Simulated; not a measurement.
**F2H2Se2Si: a spread of methods and bases**

How do the results and run time of F2H2Se2Si respond when the settings are drawn wide?

The runs use an electronic-structure code, Gaussian basis; the settings change from run to run.

## (1) The geometry

The geometry comes from an earlier relaxation with PBE0-D4 in a triple-zeta def2 set; it is a stationary point, not always the lowest conformer.

SMILES `F[Si](F)([SeH])[SeH]`, 7 atoms, charge 0, spin multiplicity 1.

Atoms are counted from 1 here; the program's logs count them from 0.

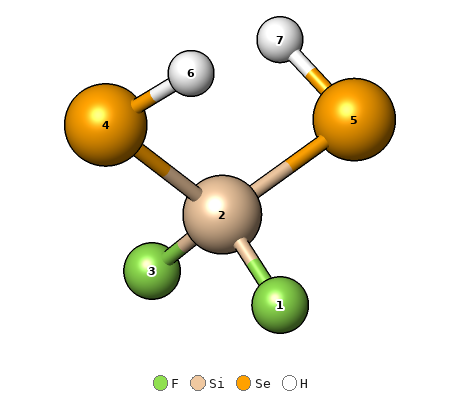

The geometry (fluorine green, silicon light orange, selenium orange, hydrogen white); atoms are numbered from 1 in the order of the file.

Coordinates:

```xyz
7
F2H2Se2Si
F     1.26650   -0.66050    1.46638
Si    0.25942   -0.55672    0.24727
F    -0.02046   -2.03995   -0.23534
Se   -1.76676    0.21499    0.84341
Se    1.37039    0.66870   -1.27602
H    -1.22774    1.56677    1.04208
H     0.17986    0.73851   -2.13339
```

## (2) B2GP-PLYP/aug-pcseg-2

Set apart from the defaults: a grid of angular degree 11.

in.yaml reads:

```yaml
crystal:
  periodic: [false, false, false]
  atoms:
    - {symbol: F, position_ang: [1.266503, -0.660502, 1.466380]}
    - {symbol: Si, position_ang: [0.259416, -0.556723, 0.247272]}
    - {symbol: F, position_ang: [-0.020463, -2.039952, -0.235338]}
    - {symbol: Se, position_ang: [-1.766760, 0.214991, 0.843413]}
    - {symbol: Se, position_ang: [1.370392, 0.668701, -1.276025]}
    - {symbol: H, position_ang: [-1.227744, 1.566771, 1.042083]}
    - {symbol: H, position_ang: [0.179856, 0.738514, -2.133387]}
basis:
  gaussian: {orbitals: aug-pcseg-2, final_grid: {core_spheres: 5, valence_spheres: 4, degree: 11}}
hamiltonian: {xc: {name: B2GP-PLYP}}
output: {forces: true}
```

The run is started by

```console
$ dft run in.yaml --threads 4 --pin off --events-out ev --progress --plain --max-ram 10444MiB
```

The program printed, cut to the lines that bear on the results:

```text
Functional definition: B2GP-PLYP
  name "B2GP-PLYP"
  cite "Karton, Tarnopolsky, Lamère, Schatz & Martin, J. Phys. Chem. A 112, 12868 (2008) doi:10.1021/jp801805p"
  cite "Becke, Phys. Rev. A 38, 3098 (1988) doi:10.1103/PhysRevA.38.3098"
  cite "Lee, Yang & Parr, Phys. Rev. B 37, 785 (1988) doi:10.1103/PhysRevB.37.785"
[...]
1990 factors; integrals over basis functions are off by at most 8.3e-4 eV
[...]
mean field -144004.12113568 eV, -5292.0538422372 hartree, gradient 9.1e-6 eV, S^2 0.000000; 0 other end points of the search recorded, 0 dependent functions left out
25 core orbitals not correlated: weight in the atoms' cores, before any rotation towards them, 1.000 or more for the frozen orbitals, at most 0.000 for the correlated occupied ones
reference -144004.12126441 eV, -5292.0538469680 hartree; 26, 26 occupied and 255, 255 virtual orbitals, 1990 factors
second order -32.71413088 eV of doubles, -0.00000000 eV of singles
[...]
Total energy: -144015.89835153 eV, -5292.4866469367 hartree
Atom 0 at     1.266503    -0.660502     1.466380 Å, force    -0.057146    -0.029124    -0.038095 eV/Å
Atom 1 at     0.259416    -0.556723     0.247272 Å, force     0.008072    -0.016370     0.007279 eV/Å
Atom 2 at    -0.020463    -2.039952    -0.235338 Å, force     0.047363     0.049514     0.028818 eV/Å
Atom 3 at    -1.766760     0.214991     0.843413 Å, force     0.058800     0.151240     0.075051 eV/Å
Atom 4 at     1.370392     0.668701    -1.276025 Å, force    -0.116857    -0.025546    -0.132850 eV/Å
Atom 5 at    -1.227744     1.566771     1.042083 Å, force    -0.098537    -0.143043    -0.011506 eV/Å
Atom 6 at     0.179856     0.738514    -2.133387 Å, force     0.158306     0.013329     0.071303 eV/Å
Dipole moment:    -0.155635     0.339586    -0.157461 e Å
```

Run time: 34 s. Hardware: 4 threads of Arm Neoverse V2, shared host; peak memory 1.5 GiB.

Largest force 0.179 eV/Å, dipole 1.95 D.

## (3) B3LYP5/STO-3G

This run has multiplicity 3, atoms shaken by 0.15 Å, high accuracy.

in.yaml reads:

```yaml
crystal:
  periodic: [false, false, false]
  atoms:
    - {symbol: F, position_ang: [1.395502, -0.686304, 1.587926]}
    - {symbol: Si, position_ang: [0.342906, -0.319713, 0.234394]}
    - {symbol: F, position_ang: [-0.275498, -2.248933, -0.358494]}
    - {symbol: Se, position_ang: [-1.906478, 0.062664, 0.728842]}
    - {symbol: Se, position_ang: [1.476252, 0.450493, -1.213554]}
    - {symbol: H, position_ang: [-1.351699, 1.690297, 1.294630]}
    - {symbol: H, position_ang: [0.203036, 0.794145, -1.824001]}
basis:
  gaussian: {orbitals: STO-3G}
magnetization: {spin_polarized: true, initial_magnetization: 2}
hamiltonian: {xc: {name: B3LYP5}}
accuracy: high
```

The command is unchanged.

The program printed, cut to the lines that bear on the results:

```text
Functional definition: B3LYP5
  name "B3LYP5"
  cite "Stephens, Devlin, Chabalowski & Frisch, J. Phys. Chem. 98, 11623 (1994) doi:10.1021/j100096a001"
  cite "Becke, Phys. Rev. A 38, 3098 (1988) doi:10.1103/PhysRevA.38.3098"
  cite "Lee, Yang & Parr, Phys. Rev. B 37, 785 (1988) doi:10.1103/PhysRevB.37.785"
  cite "Vosko, Wilk & Nusair, Can. J. Phys. 58, 1200 (1980) doi:10.1139/p80-159"
[...]
953 factors; integrals over basis functions are off by at most 3.2e-8 eV
[...]
mean field -142402.97078796 eV, -5233.2126522570 hartree, gradient 2.7e-8 eV, S^2 2.012985; 6 other end points of the search recorded, 0 dependent functions left out
reference -142402.97081985 eV, -5233.2126534291 hartree; 52, 50 occupied and 5, 7 virtual orbitals, 953 factors
Total energy: -142402.97081985 eV, -5233.2126534291 hartree
```

It took 5.5 s on 4 threads of Arm Neoverse V2, shared host.

⟨S²⟩ 2.013.

## (4) RPBE/x2c-TZVPPall

in.yaml reads:

```yaml
crystal:
  periodic: [false, false, false]
  atoms:
    - {symbol: F, position_ang: [1.266503, -0.660502, 1.466380]}
    - {symbol: Si, position_ang: [0.259416, -0.556723, 0.247272]}
    - {symbol: F, position_ang: [-0.020463, -2.039952, -0.235338]}
    - {symbol: Se, position_ang: [-1.766760, 0.214991, 0.843413]}
    - {symbol: Se, position_ang: [1.370392, 0.668701, -1.276025]}
    - {symbol: H, position_ang: [-1.227744, 1.566771, 1.042083]}
    - {symbol: H, position_ang: [0.179856, 0.738514, -2.133387]}
basis:
  gaussian: {orbitals: x2c-TZVPPall}
hamiltonian: {xc: {name: RPBE}}
output: {forces: true}
```

Same command.

The program printed, cut to the lines that bear on the results:

```text
Functional definition: RPBE
  name "RPBE"
  cite "Hammer, Hansen & Nørskov, Phys. Rev. B 59, 7413 (1999) doi:10.1103/PhysRevB.59.7413"
  cite "Perdew, Burke & Ernzerhof, Phys. Rev. Lett. 77, 3865 (1996) doi:10.1103/PhysRevLett.77.3865"
[...]
1490 factors; their error is unknown
[...]
mean field -145608.02694179 eV, -5350.9962934453 hartree, gradient 3.7e-5 eV, S^2 0.000000; 0 other end points of the search recorded, 0 dependent functions left out
[...]
reference -145608.02697637 eV, -5350.9962947161 hartree; 51, 51 occupied and 177, 177 virtual orbitals, 1490 factors
Total energy: -145608.02697637 eV, -5350.9962947161 hartree
Relativity: scalar
Atom 0 at     1.266503    -0.660502     1.466380 Å, force     0.665247    -0.052033     0.782862 eV/Å
Atom 1 at     0.259416    -0.556723     0.247272 Å, force    -0.281612     0.615627    -0.285892 eV/Å
Atom 2 at    -0.020463    -2.039952    -0.235338 Å, force    -0.202508    -0.958698    -0.313659 eV/Å
Atom 3 at    -1.766760     0.214991     0.843413 Å, force    -0.548133    -0.082149     0.109624 eV/Å
Atom 4 at     1.370392     0.668701    -1.276025 Å, force     0.471836     0.247918    -0.186455 eV/Å
Atom 5 at    -1.227744     1.566771     1.042083 Å, force     0.092215     0.221959     0.035370 eV/Å
Atom 6 at     0.179856     0.738514    -2.133387 Å, force    -0.197045     0.007376    -0.141851 eV/Å
Dipole moment:    -0.142193     0.310253    -0.143868 e Å
```

Wall time 3 s (4 threads of Arm Neoverse V2, shared host).

Largest force 1.029 eV/Å, dipole 1.78 D.

## (5) wB97/def2-TZVPP

Changes to in.yaml since step 4:

```diff
@@ -11,4 +11,3 @@
 basis:
-  gaussian: {orbitals: x2c-TZVPPall}
-hamiltonian: {xc: {name: RPBE}}
-output: {forces: true}
+  gaussian: {orbitals: def2-TZVPP}
+hamiltonian: {xc: {name: wB97}}
```

Launched as before.

The program printed, cut to the lines that bear on the results:

```text
Functional definition: wB97
  name "wB97"
  cite "Chai & Head-Gordon, J. Chem. Phys. 128, 084106 (2008) doi:10.1063/1.2834918"
  cite "Becke, J. Chem. Phys. 107, 8554 (1997) doi:10.1063/1.475007"
[...]
  # The coefficients of nought are those of the uniform gas.
[...]
      + integral(e_c_pw_opposite_spin*poly(b97_u_opposite, 1, cos1, cos2, cos3, cos4))
1492 factors; their error is unknown
384 factors; integrals over basis functions are off by at most 4.2e-5 eV
[...]
mean field -144058.52729609 eV, -5294.0532317543 hartree, gradient 3.0e-5 eV, S^2 0.000000; 0 other end points of the search recorded, 0 dependent functions left out
reference -144058.52728649 eV, -5294.0532314015 hartree; 51, 51 occupied and 177, 177 virtual orbitals, 1492 factors
Total energy: -144058.52728649 eV, -5294.0532314015 hartree
```

It took 7.5 s on 4 threads of Arm Neoverse V2, shared host; peak memory 0.54 GiB.

## (6) CAM-B3LYP/x2c-TZVPPall

This run has multiplicity 3, high accuracy.

Changes to in.yaml since step 5:

```diff
@@ -11,3 +11,5 @@
 basis:
-  gaussian: {orbitals: def2-TZVPP}
-hamiltonian: {xc: {name: wB97}}
+  gaussian: {orbitals: x2c-TZVPPall}
+magnetization: {spin_polarized: true, initial_magnetization: 2}
+hamiltonian: {xc: {name: CAM-B3LYP}}
+accuracy: high
```

Same command.

The program printed, cut to the lines that bear on the results:

```text
Functional definition: CAM-B3LYP
  name "CAM-B3LYP"
  cite "Yanai, Tew & Handy, Chem. Phys. Lett. 393, 51 (2004) doi:10.1016/j.cplett.2004.06.011"
  cite "Iikura, Tsuneda, Yanai & Hirao, J. Chem. Phys. 115, 3540 (2001) doi:10.1063/1.1383587"
  cite "Becke, Phys. Rev. A 38, 3098 (1988) doi:10.1103/PhysRevA.38.3098"
  cite "Lee, Yang & Parr, Phys. Rev. B 37, 785 (1988) doi:10.1103/PhysRevB.37.785"
  cite "Vosko, Wilk & Nusair, Can. J. Phys. 58, 1200 (1980) doi:10.1139/p80-159"
[...]
  # Exact exchange under (alpha + beta erf(omega r))/r, Becke's under what is left of 1/r.
[...]
3672 factors; integrals over basis functions are off by at most 2.1e-8 eV
544 factors; integrals over basis functions are off by at most 2.4e-9 eV
[...]
mean field -145616.36429519 eV, -5351.3026855314 hartree, gradient 3.3e-8 eV, S^2 2.007559; 4 other end points of the search recorded, 0 dependent functions left out
reference -145616.36431466 eV, -5351.3026862470 hartree; 52, 50 occupied and 176, 178 virtual orbitals, 3672 factors
Total energy: -145616.36431466 eV, -5351.3026862470 hartree
Relativity: scalar
```

It took 63 s on 4 threads of Arm Neoverse V2, shared host; peak memory 2.4 GiB.

⟨S²⟩ 2.008.

## (7) PBEsol/STO-3G

This run has charge -1, multiplicity 2.

Changes to in.yaml since step 6:

```diff
@@ -11,5 +11,6 @@
 basis:
-  gaussian: {orbitals: x2c-TZVPPall}
-magnetization: {spin_polarized: true, initial_magnetization: 2}
-hamiltonian: {xc: {name: CAM-B3LYP}}
-accuracy: high
+  gaussian: {orbitals: STO-3G}
+total_charge: -1
+magnetization: {spin_polarized: true, initial_magnetization: 1}
+hamiltonian: {xc: {name: PBEsol}}
+output: {forces: true}
```

Same command.

The program printed, cut to the lines that bear on the results:

```text
Functional definition: PBEsol
  name "PBEsol"
  cite "Perdew et al., Phys. Rev. Lett. 100, 136406 (2008) doi:10.1103/PhysRevLett.100.136406"
  cite "Perdew, Burke & Ernzerhof, Phys. Rev. Lett. 77, 3865 (1996) doi:10.1103/PhysRevLett.77.3865"
  parent pbesol
[...]
632 factors; integrals over basis functions are off by at most 1.9e-5 eV
[...]
mean field -142264.94204098 eV, -5228.1401893648 hartree, gradient 5.6e-6 eV, S^2 0.750682; 0 other end points of the search recorded, 0 dependent functions left out
[...]
reference -142264.94206077 eV, -5228.1401900923 hartree; 52, 51 occupied and 5, 6 virtual orbitals, 632 factors
Total energy: -142264.94206077 eV, -5228.1401900923 hartree
Atom 0 at     1.266503    -0.660502     1.466380 Å, force     2.224352    -1.051632     2.731338 eV/Å
Atom 1 at     0.259416    -0.556723     0.247272 Å, force    -0.993050     2.170737    -1.006595 eV/Å
Atom 2 at    -0.020463    -2.039952    -0.235338 Å, force    -0.078163    -3.632067    -0.557447 eV/Å
Atom 3 at    -1.766760     0.214991     0.843413 Å, force    -4.893526     0.317739     1.808164 eV/Å
Atom 4 at     1.370392     0.668701    -1.276025 Å, force     3.786301     2.094814    -2.928913 eV/Å
Atom 5 at    -1.227744     1.566771     1.042083 Å, force     0.678647     0.271257    -0.238764 eV/Å
Atom 6 at     0.179856     0.738514    -2.133387 Å, force    -0.724562    -0.170848     0.192217 eV/Å
Dipole moment:     0.078088    -0.170498     0.079298 e Å
```

Run time: 1.1 s. Hardware: 4 threads of Arm Neoverse V2, shared host.

Largest force 5.227 eV/Å, ⟨S²⟩ 0.751.

## (8) B97/def2-TZVPP

Changes to in.yaml since step 7:

```diff
@@ -11,6 +11,3 @@
 basis:
-  gaussian: {orbitals: STO-3G}
-total_charge: -1
-magnetization: {spin_polarized: true, initial_magnetization: 1}
-hamiltonian: {xc: {name: PBEsol}}
-output: {forces: true}
+  gaussian: {orbitals: def2-TZVPP}
+hamiltonian: {xc: {name: B97}}
```

Same command.

The program printed, cut to the lines that bear on the results:

```text
Functional definition: B97
  name "B97"
  cite "Becke, J. Chem. Phys. 107, 8554 (1997) doi:10.1063/1.475007"
[...]
      + integral(e_c_pw_opposite_spin*poly(b97_u_opposite, cos0, cos1, cos2))
1539 factors; their error is unknown
[...]
mean field -144042.05609743 eV, -5293.4479263683 hartree, gradient 2.3e-5 eV, S^2 0.000000; 0 other end points of the search recorded, 0 dependent functions left out
reference -144042.05612061 eV, -5293.4479272201 hartree; 51, 51 occupied and 177, 177 virtual orbitals, 1539 factors
Total energy: -144042.05612061 eV, -5293.4479272201 hartree
```

Run time: 8 s. Hardware: 4 threads of Arm Neoverse V2, shared host; peak memory 0.72 GiB.

## (9) LC-wPBE/aug-cc-pVDZ

This run has high accuracy.

Changes to in.yaml since step 8:

```diff
@@ -11,3 +11,4 @@
 basis:
-  gaussian: {orbitals: def2-TZVPP}
-hamiltonian: {xc: {name: B97}}
+  gaussian: {orbitals: aug-cc-pVDZ}
+hamiltonian: {xc: {name: LC-wPBE}}
+accuracy: high
```

Same command.

The program printed, cut to the lines that bear on the results:

```text
Functional definition: LC-wPBE
  name "LC-wPBE"
  cite "Vydrov & Scuseria, J. Chem. Phys. 125, 234109 (2006) doi:10.1063/1.2409292"
  cite "Heyd & Scuseria, J. Chem. Phys. 120, 7274 (2004) doi:10.1063/1.1668634"
  cite "Ernzerhof & Perdew, J. Chem. Phys. 109, 3313 (1998) doi:10.1063/1.476928"
  cite "Perdew, Burke & Ernzerhof, Phys. Rev. Lett. 77, 3865 (1996) doi:10.1103/PhysRevLett.77.3865"
  parent pbe
[...]
3252 factors; integrals over basis functions are off by at most 4.6e-9 eV
889 factors; integrals over basis functions are off by at most 2.4e-9 eV
[...]
mean field -144023.77548094 eV, -5292.7761261031 hartree, gradient 3.8e-8 eV, S^2 0.000000; 0 other end points of the search recorded, 0 dependent functions left out
reference -144023.77548094 eV, -5292.7761261032 hartree; 51, 51 occupied and 112, 112 virtual orbitals, 3252 factors
Total energy: -144023.77548094 eV, -5292.7761261032 hartree
```

Run time: 11 s. Hardware: 4 threads of Arm Neoverse V2, shared host; peak memory 1 GiB.

## (10) rPW86-PBE/cc-pVTZ

Changes to in.yaml since step 9:

```diff
@@ -11,4 +11,4 @@
 basis:
-  gaussian: {orbitals: aug-cc-pVDZ}
-hamiltonian: {xc: {name: LC-wPBE}}
-accuracy: high
+  gaussian: {orbitals: cc-pVTZ}
+hamiltonian: {xc: {name: rPW86-PBE}}
+output: {forces: true}
```

Same command.

The program printed, cut to the lines that bear on the results:

```text
Functional definition: rPW86-PBE
  name "rPW86-PBE"
  cite "Murray, Lee & Langreth, J. Chem. Theory Comput. 5, 2754 (2009) doi:10.1021/ct900365q"
  cite "Perdew, Burke & Ernzerhof, Phys. Rev. Lett. 77, 3865 (1996) doi:10.1103/PhysRevLett.77.3865"
  parent pbe
[...]
1447 factors; their error is unknown
[...]
mean field -144114.93735653 eV, -5296.1262632394 hartree, gradient 2.9e-5 eV, S^2 0.000000; 0 other end points of the search recorded, 0 dependent functions left out
[...]
reference -144114.93745673 eV, -5296.1262669218 hartree; 51, 51 occupied and 157, 157 virtual orbitals, 1447 factors
Total energy: -144114.93745673 eV, -5296.1262669218 hartree
Atom 0 at     1.266503    -0.660502     1.466380 Å, force     0.825132    -0.080289     0.982046 eV/Å
Atom 1 at     0.259416    -0.556723     0.247272 Å, force    -0.337966     0.738627    -0.342951 eV/Å
Atom 2 at    -0.020463    -2.039952    -0.235338 Å, force    -0.237688    -1.202599    -0.386544 eV/Å
Atom 3 at    -1.766760     0.214991     0.843413 Å, force    -0.673409    -0.080071     0.136836 eV/Å
Atom 4 at     1.370392     0.668701    -1.276025 Å, force     0.567008     0.311546    -0.244209 eV/Å
Atom 5 at    -1.227744     1.566771     1.042083 Å, force     0.091805     0.288732     0.051555 eV/Å
Atom 6 at     0.179856     0.738514    -2.133387 Å, force    -0.234883     0.024055    -0.196733 eV/Å
Dipole moment:    -0.142386     0.310683    -0.144061 e Å
```

It took 6.5 s on 4 threads of Arm Neoverse V2, shared host.

Largest force 1.285 eV/Å, dipole 1.78 D.

## (11) The runs in one table

```tsv
level	charge	multiplicity	geometry	functions	energy (eV)	time
B2GP-PLYP/aug-pcseg-2	0	1	relaxed	306	-144015.898	34 s
B3LYP5/STO-3G	0	3	shaken	57	-142402.971	5.5 s
RPBE/x2c-TZVPPall	0	1	relaxed	228	-145608.027	3 s
wB97/def2-TZVPP	0	1	relaxed	228	-144058.527	7.5 s
CAM-B3LYP/x2c-TZVPPall	0	3	relaxed	228	-145616.364	63 s
PBEsol/STO-3G	-1	2	relaxed	57	-142264.942	1.1 s
B97/def2-TZVPP	0	1	relaxed	228	-144042.056	8 s
LC-wPBE/aug-cc-pVDZ	0	1	relaxed	163	-144023.775	11 s
rPW86-PBE/cc-pVTZ	0	1	relaxed	208	-144114.937	6.5 s
```

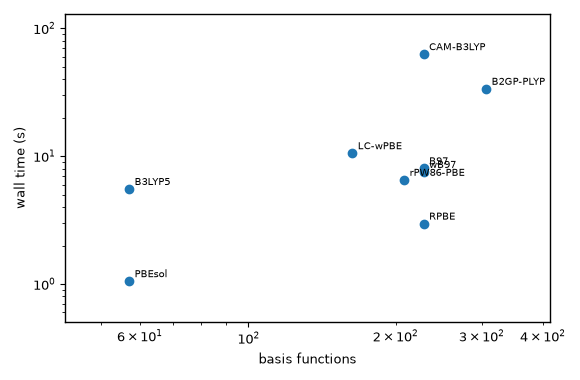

Wall time against the number of basis functions (shared host).

## (12) Outcome

| quantity | value |
| --- | --- |
| runs | 9 |
| quickest | PBEsol/STO-3G, 1.1 s |
| slowest | CAM-B3LYP/x2c-TZVPPall, 63 s |
| spread of total energies, same state and geometry | 1592.1 eV |
| dipole, same state and geometry | 1.78 to 1.95 D |

What this shows: Run time spans a factor of 60, from PBEsol/STO-3G to CAM-B3LYP/x2c-TZVPPall. The jobs differ in tasks and options as well as level. Total energies at one charge and spin differ by 1592 eV between levels, so only differences within one level mean anything. Some of these runs are scalar-relativistic and others not, which shifts the totals of all-electron atoms past neon by several eV an atom and more; core potentials, where a basis has them, take the core out of the total altogether. At the PBE0-D4/def2-TZVP geometry and in the same state, the sound runs without point charges leave forces up to 1.29 eV/Å (rPW86-PBE/cc-pVTZ). At that geometry and state the dipole changes by 9 % between the lowest and highest value.
